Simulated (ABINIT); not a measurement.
# Band structure of ZrO₂

ZrO₂, cubic, space group Fm3̄m (No. 225); a = 5.070 Å. The plot shows bands calculated in ABINIT with the PBE functional (a plane-wave cutoff of 980 eV). Dots are the computed points. Zero is the top of the valence band.

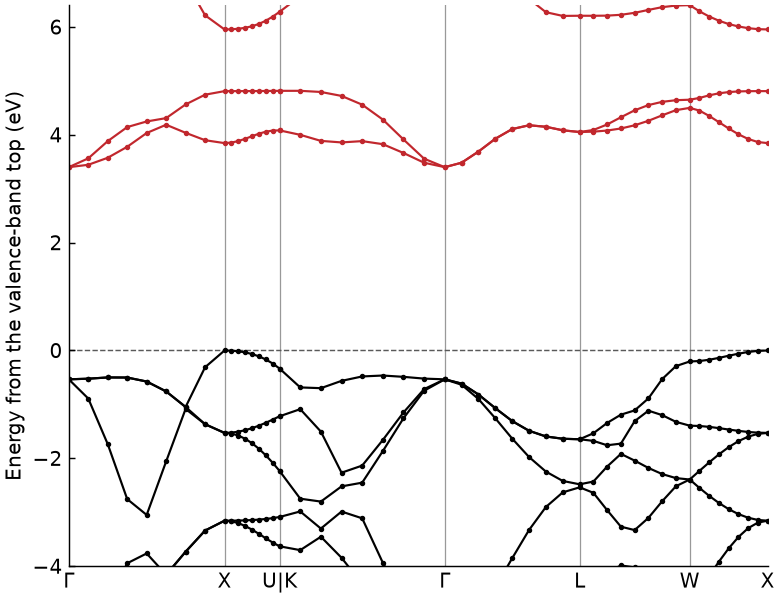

On the lines shown, the highest filled state is at X, the lowest empty one at Γ. The gap between them is 3.40 eV and indirect; the smallest vertical gap is 3.85 eV, at X. PBE as a rule gives too small a gap, so the measured one is probably larger.

| point | highest filled (eV) | lowest empty (eV) | difference (eV) |
| --- | --- | --- | --- |
| Γ | −0.53 | 3.40 | 3.93 |
| X | 0.00 | 3.85 | 3.85 |
| U | −0.34 | 4.08 | 4.42 |
| K | −0.34 | 4.08 | 4.42 |
| L | −1.65 | 4.05 | 5.70 |
| W | −0.20 | 4.50 | 4.70 |

Measured cost of this study's runs, whether or not they are used above (ABINIT, PBE, ZrO2, 3 atoms, cutoff 36 Ha), all on 4 MPI ranks of Intel Xeon 6975P-C (Granite Rapids), shared host:

| run | k-mesh | wall time |
| --- | --- | --- |
| SCF | 8×8×8 | 11 s |
| bands | – | 7.3 s |

Each time is that of one step. Some steps read the files of earlier runs, which need not all be listed here.
